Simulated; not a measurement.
# Infrared lines of GaAs

GaAs, cubic, space group F4̄3m (No. 216), a = 5.603 Å. The modes were computed with LDA by linear response (a plane-wave cutoff of 420 eV and 12 × 12 × 12 k-points), at the computed lattice constants. Each line is drawn with a width of 10 cm⁻¹, chosen for the plot; the lines are those of transverse modes, and the longitudinal ones of polar modes lie higher.

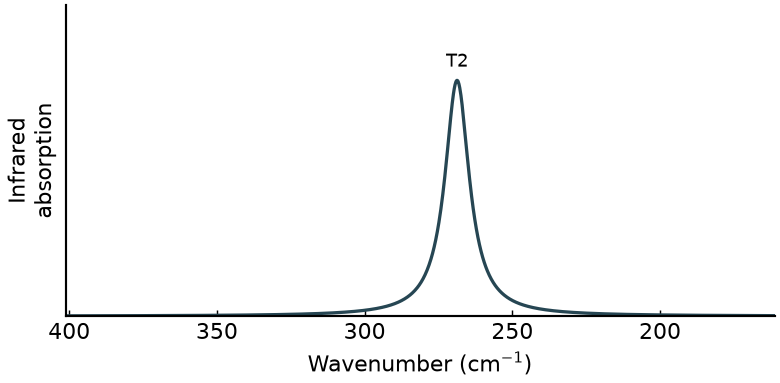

With two atoms in the primitive cell there are 3 optical modes. The two transverse ones lie at 268.7 cm⁻¹; the longitudinal one is lifted by its electric field. The vibrations raise the dielectric constant from 14.00 (electrons alone) to 15.82. By the Lyddane–Sachs–Teller relation the longitudinal partner of the single infrared mode then lies at 286 cm⁻¹.

Cost of the run (DFPT phonons, LDA, GaAs, 2 atoms, k-mesh 12×12×12, cutoff 420 eV): 13 s of wall time on 1 × NVIDIA GB200 with 16 threads of Arm Neoverse V2, shared host.
